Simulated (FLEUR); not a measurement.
## A series of single points on Ti₂C

System: Ti₂C (R-3m, 3 atoms in the cell).
Method: Kohn-Sham DFT of a periodic cell, LDA, all-electron, no spin polarisation (FLEUR MaX-R8.1 (later development tree)).

The 5 runs differ only in the geometry, by an even scaling of the cell at fixed fractional positions. The structure derives from a Materials Project entry.

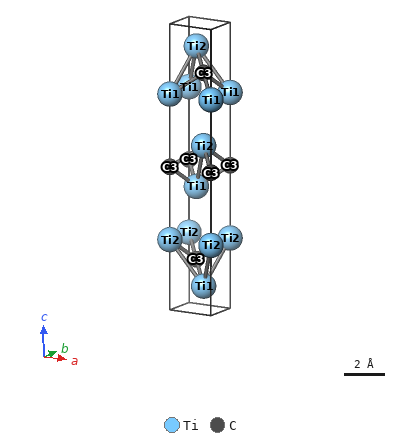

Figure 1. The structure of run 3 (ball-and-stick view of the cell 3 times as large as that of the calculation, set on its symmetry axes, seen slightly off an axis; atoms are numbered from 1 in the order of the input). An atom can appear more than once, as a periodic image.

**Input of run 3**
```
<?xml version="1.0" encoding="UTF-8" standalone="no"?>
<fleurInput fleurInputVersion="0.39">
   <comment>
      Ti2C                                                                                                
   </comment>
   <calculationSetup>
      <cutoffs Kmax="4.83" Gmax="15.0" GmaxXC="15.0" numbands="0"/>
      <scfLoop itmax="60" minDistance="0.00001" maxIterBroyd="15" imix="Anderson" alpha="0.05" precondParam="0.0" spinf="2.0" sdNocoIR="T"/>
      <coreElectrons ctail="T" frcor="F" kcrel="0" coretail_lmax="0"/>
      <xcFunctional name="vwn" relativisticCorrections="F"/>
      <magnetism jspins="1"/>
      <soc l_soc="F" theta="0.0" phi="0.0" spav="F"/>
      <expertModes spex="0" secvar="F"/>
      <geometryOptimization l_f="F" forcealpha="1.0" forcemix="BFGS" epsdisp="0.00001" epsforce="0.00001"/>
      <ldaU l_linMix="F" mixParam="0.05" spinf="1.0"/>
   </calculationSetup>
   <cell>
      <bzIntegration valenceElectrons="28.0" mode="hist" fermiSmearingEnergy="0.00183747">
         <kPointListSelection listName="default-1"/>
         <!-- k-points included here -->
         <xi:include xmlns:xi="http://www.w3.org/2001/XInclude" href="kpts.xml"> </xi:include>
      </bzIntegration>
      <!-- symmetry operations included here -->
      <xi:include xmlns:xi="http://www.w3.org/2001/XInclude" href="sym.xml"> </xi:include>
      <bulkLattice scale="1.0000000000">
         <bravaisMatrix>
            <row-1>    2.9114976027593991     1.6809539246219016     9.0967066482701107</row-1>
            <row-2>   -2.9114976027593991     1.6809539246219016     9.0967066482701107</row-2>
            <row-3>    0.0000000000000000    -3.3619078494327757     9.0967066482701107</row-3>
         </bravaisMatrix>
      </bulkLattice>
   </cell>
   <atomSpecies>
      <species name="Titanium (Ti)" element="Ti" atomicNumber="22">
         <mtSphere radius="2.03" gridPoints="691" logIncrement="0.017"/>
         <atomicCutoffs lmax="8" lnonsphr="8"/>
         <electronConfig flipSpins="F">
            <coreConfig>(1s1/2) (2s1/2) (2p1/2) (2p3/2)</coreConfig>
            <valenceConfig>(3s1/2) (3p1/2) (3p3/2) (4s1/2) (3d3/2) (3d5/2)</valenceConfig>
            <stateOccupation state="(3d3/2)" spinUp="0.400000" spinDown="0.400000"/>
            <stateOccupation state="(3d5/2)" spinUp="0.600000" spinDown="0.600000"/>
         </electronConfig>
         <energyParameters s="4" p="4" d="3" f="4"/>
         <lo type="SCLO" l="0" n="3" eDeriv="0"/>
         <lo type="SCLO" l="1" n="3" eDeriv="0"/>
         <lo type="SCLO" l="1" n="3" eDeriv="1"/>
         <lo type="SCLO" l="2" n="3" eDeriv="2"/>
         <lo type="SCLO" l="3" n="4" eDeriv="2"/>
      </species>
      <species name="Carbon (C)" element="C" atomicNumber="6">
         <mtSphere radius="1.55" gridPoints="529" logIncrement="0.02"/>
         <atomicCutoffs lmax="8" lnonsphr="8"/>
         <electronConfig flipSpins="F">
            <coreConfig>(1s1/2)</coreConfig>
            <valenceConfig>(2s1/2) (2p1/2) (2p3/2)</valenceConfig>
            <stateOccupation state="(2p1/2)" spinUp="0.333333" spinDown="0.333333"/>
            <stateOccupation state="(2p3/2)" spinUp="0.666667" spinDown="0.666667"/>
         </electronConfig>
         <energyParameters s="2" p="2" d="3" f="4"/>
         <lo type="SCLO" l="0" n="2" eDeriv="2"/>
         <lo type="SCLO" l="1" n="2" eDeriv="2"/>
         <lo type="SCLO" l="2" n="3" eDeriv="2"/>
      </species>
   </atomSpecies>
   <atomGroups>
      <atomGroup species="Titanium (Ti)">
         <relPos label="                   1">-.2454978300 -.2454978300 -.2454978300</relPos>
         <relPos label="                   2">.2454978300 .2454978300 .2454978300</relPos>
         <force calculate="T" relaxXYZ="TTT"/>
      </atomGroup>
      <atomGroup species="Carbon (C)">
         <relPos label="                   3">1.000/2.000 1.000/2.000 1.000/2.000</relPos>
         <force calculate="T" relaxXYZ="TTT"/>
      </atomGroup>
   </atomGroups>
   <output dos="F" band="F" slice="F">
      <checks vchk="F" cdinf="F"/>
      <bandDOS minEnergy="-.5*Htr" maxEnergy="0.5*Htr" sigma="0.015" storeEVData="T"/>
      <vacuumDOS vacdos="F" integ="F" star="F" nstars="0" locx1="0.0" locy1="0.0" locx2="0.0" locy2="0.0" nstm="0" tworkf="0.0"/>
      <unfoldingBand unfoldBand="F" supercellX="1" supercellY="1" supercellZ="1"/>
      <plotting iplot="0" polar="F">
         <plot TwoD="T" vec1="  1.0  0.0  0.0" vec2="  0.0  1.0  0.0" vec3="  0.0  0.0  1.0" zero="  0.0  0.0  0.0" file="plot"/>
      </plotting>
      <chargeDensitySlicing numkpt="0" minEigenval="0.0" maxEigenval="0.0" nnne="0" pallst="F"/>
      <specialOutput eonly="F"/>
      <moessbauerParams electricFieldGradient="T" isomerShift="T" coreHyperfine="T" valenceHyperfine="T"/>
      <magneticCircularDichroism mcd="F" energyLo="-10.0" energyUp="0.0"/>
   </output>
  <!-- We include the file relax.xml here to enable relaxations (see documentation) -->
  <xi:include xmlns:xi="http://www.w3.org/2001/XInclude" href="relax.xml"> <xi:fallback/> </xi:include>
</fleurInput>
```

Command:
```bash
inpgen -f crystal.txt -profile fastHighL; fleur_MPI
```

Lattice vectors (Å) and fractional positions of run 3:
```
   1.540698    0.889523    4.813770
  -1.540698    0.889523    4.813770
   0.000000   -1.779045    4.813770
Ti  0.754502  0.754502  0.754502
Ti  0.245498  0.245498  0.245498
C   0.500000  0.500000  0.500000
```

Run 2 has the same physical settings and fractional positions; its lattice vectors (Å) are:
```
   1.519875    0.877500    4.748711
  -1.519875    0.877500    4.748711
   0.000000   -1.755001    4.748711
```

**Results, with one run withheld**

```tsv
run	volume per atom (Å³)	free energy per atom, from the lowest run given (meV)
1	12.403	0.00
2	12.667	?
3	13.194	18.08
4	13.722	59.13
5	13.986	86.69
```

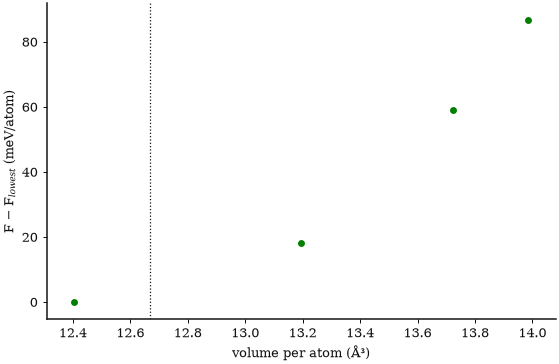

Figure 2. Free energy per atom of the runs given; the dotted line marks run 2.

What should run 2 give?

A quadratic polynomial in V^(−2/3) (the Birch–Murnaghan form), fitted to the 4 runs given, misses them by under 0.01 meV per atom. With x = V^(−2/3) − 0.17812 Å⁻², it reads F = 24.837 − 7452 x + 5.3271e+05 x² (meV per atom). At run 2 it gives −0.60 meV per atom, and the run itself gives −0.62. The fit has its minimum at 12.556 Å³ per atom, where V d²F/dV² gives 207 GPa. Cell shape and fractional positions are held, so this is the stiffness under even scaling; the relaxed bulk modulus wasn't computed.

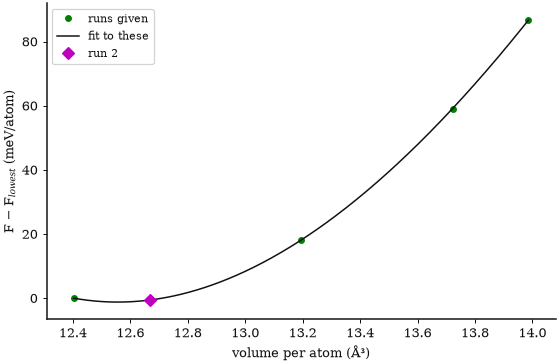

Figure 3. The fit and the withheld run.

**Output (run 2)**
```
Welcome to FLEUR        (www.flapw.de)
      MaX-Release 8.1          (www.max-centre.eu)

 ========== k-point set info ==========
 Selected k-point list: default-1
 k-point list type: mesh
 10 x 10 x 10
 Number of k points: 116

 ------------Calculation Setup---------------------------
 Number of MPI-tasks      :            1
 Number of PE/node        :            1
 Number of OMP-threads    :            1
 Most efficient MPI parallelization for:
           1           2           4          29          58         116
 Additional eigenvalue parallelization possible
 Number of basis functions:          614
 Approximate size of matrices (H+S) per k-point:         0.006 GB
 --------------------------------------------------------

 Iteration:     1   Distance:      24.66607333 me/bohr^3

 Iteration:     2   Distance:      20.01765138 me/bohr^3

 Iteration:     3   Distance:       6.36264289 me/bohr^3

 Iteration:     4   Distance:       6.73305077 me/bohr^3

 Iteration:     5   Distance:       0.82330609 me/bohr^3

 Iteration:     6   Distance:       0.73406003 me/bohr^3

 Iteration:     7   Distance:       0.33808766 me/bohr^3

 Iteration:     8   Distance:       0.32107572 me/bohr^3

 Iteration:     9   Distance:       0.06458308 me/bohr^3

 Iteration:    10   Distance:       0.01506729 me/bohr^3

 Iteration:    11   Distance:       0.01141431 me/bohr^3

 Iteration:    12   Distance:       0.00062957 me/bohr^3

 Iteration:    13   Distance:       0.00072673 me/bohr^3

 Iteration:    14   Distance:       0.00041756 me/bohr^3

 Iteration:    15   Distance:       0.00002964 me/bohr^3

 Iteration:    16   Distance:       0.00002699 me/bohr^3

 Iteration:    17   Distance:       0.00000777 me/bohr^3

 ********************************************************************
 Run finished successfully
 Stop message:
   all done
 ********************************************************************
```

Cost: 5 timed runs behind this (LDA equation of state; inputs of 3 atoms) took 3.8 to 4.6 min of wall time each (median 4.3 min), on one thread of Arm Neoverse V1. The hosts were shared with other jobs, which can slow a run.
